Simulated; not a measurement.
# Single-point calculation, with input and output: CH4FO2Si

System: CH4FO2Si, multiplicity 10, SMILES CO[SiH]([O])F.
Method: UKS PBE0-d4/aug-cc-pVTZ.

Some settings of this run were made unusual or wrong on purpose. The geometry comes from this level: PBE0-D4/def2-TZVP. Figures and captions count atoms from 1; the log counts them from 0 in places.

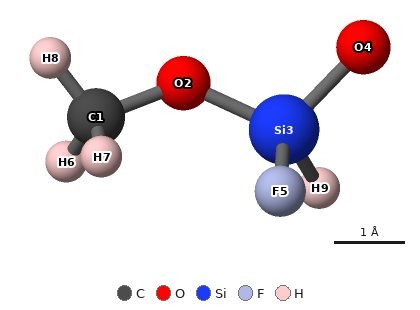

Figure 1. The structure as given in the input (ball-and-stick view, seen at a tilt; atoms are numbered from 1 in the order of the input).

Input file:
```yaml
crystal:
  periodic: [false, false, false]
  atoms:
    - {symbol: C, position_ang: [0.418964, 1.093272, 0.792361]}
    - {symbol: O, position_ang: [-0.054789, -0.234659, 0.679876]}
    - {symbol: Si, position_ang: [-0.355596, -1.073515, -0.662734]}
    - {symbol: O, position_ang: [-1.550998, -2.171059, -0.364489]}
    - {symbol: F, position_ang: [-0.735211, -0.047559, -1.816654]}
    - {symbol: H, position_ang: [1.512063, 1.103083, 0.814295]}
    - {symbol: H, position_ang: [0.071686, 1.716450, -0.035456]}
    - {symbol: H, position_ang: [0.044514, 1.507346, 1.729065]}
    - {symbol: H, position_ang: [0.737868, -1.939659, -1.153365]}
basis:
  gaussian: {orbitals: aug-cc-pVTZ}
magnetization: {spin_polarized: true, initial_magnetization: 9}
hamiltonian: {xc: {name: PBE0}, dispersion: d4}
output: {forces: true}
```

Run as:
```bash
dft run in.yaml --threads 4 --pin off --events-out ev --progress --plain --max-ram 10444MiB
```

Output:
```
Functional definition: PBE0
  name "PBE0"
  cite "Adamo & Barone, J. Chem. Phys. 110, 6158 (1999) doi:10.1063/1.478522"
  cite "Perdew, Burke & Ernzerhof, Phys. Rev. Lett. 77, 3865 (1996) doi:10.1103/PhysRevLett.77.3865"
  parent pbe
  parameter a = 0.25
  parameter kappa = 0.804
  parameter beta = 0.06672455060314922
  exchange = (1 - a)*pbe_x(kappa = kappa, mu = beta*pi^2/3) + a*exact_x
  correlation = pbe_c(beta = beta)
1456 factors; their error is unknown
mean field evaluation 1: about -15737.1110 eV, gradient 4.3e1 eV
mean field evaluation 2: about -15605.2749 eV, gradient 1.3e2 eV
mean field evaluation 4: about -15745.1378 eV, gradient 3.2e1 eV
mean field evaluation 8: about -15749.5130 eV, gradient 1.3e0 eV
mean field evaluation 16: about -15749.5699 eV, gradient 2.0e-2 eV
mean field evaluation 32: about -15748.6293 eV, gradient 2.4e0 eV
mean field -15749.56988008 eV, -578.7860176510 hartree, gradient 3.9e-5 eV, S^2 24.764352; 6 other end points of the search recorded, 0 dependent functions left out
the calculation of the forces begins
reference -15749.56992223 eV, -578.7860191999 hartree; 29, 20 occupied and 297, 306 virtual orbitals, 1456 factors
Total energy: -15749.70633564 eV, -578.7910323005 hartree
Atom 0 at     0.418964     1.093272     0.792361 Å, force     0.260020    -2.352313     0.523997 eV/Å
Atom 1 at    -0.054789    -0.234659     0.679876 Å, force     1.533773     6.063766     6.643751 eV/Å
Atom 2 at    -0.355596    -1.073515    -0.662734 Å, force     4.056345     1.448927    -4.901791 eV/Å
Atom 3 at    -1.550998    -2.171059    -0.364489 Å, force    -7.362950    -6.988961     1.238047 eV/Å
Atom 4 at    -0.735211    -0.047559    -1.816654 Å, force    -1.062033     1.929864    -2.487825 eV/Å
Atom 5 at     1.512063     1.103083     0.814295 Å, force     1.898854    -0.032569     0.271634 eV/Å
Atom 6 at     0.071686     1.716450    -0.035456 Å, force    -1.164133     1.208384    -1.398698 eV/Å
Atom 7 at     0.044514     1.507346     1.729065 Å, force    -0.733973     1.557849     1.985424 eV/Å
Atom 8 at     0.737868    -1.939659    -1.153365 Å, force     2.574097    -2.834948    -1.874539 eV/Å
Dipole moment:    -0.313585    -0.646447    -0.236802 e Å
```

Outcome:

- outcome: converged
- total energy: −15749.7063 eV
- mean-field energy: −15749.5699 eV
- dispersion energy: −0.1364 eV
- ⟨S²⟩: 24.764
- SCF solution under orbital rotations: stable
- largest force (length of the vector): 10.227 eV/Å
- dipole moment: 3.63 D
- hardware: 4 threads of Intel Xeon, 15 GiB of memory available, shared host
- wall time: 16 s (CPU time 57 s)
- peak memory: 1.4 GiB

What went wrong:

The input was spoiled on purpose: spin. The program still converged, but the numbers can't be taken as results for the intended system.
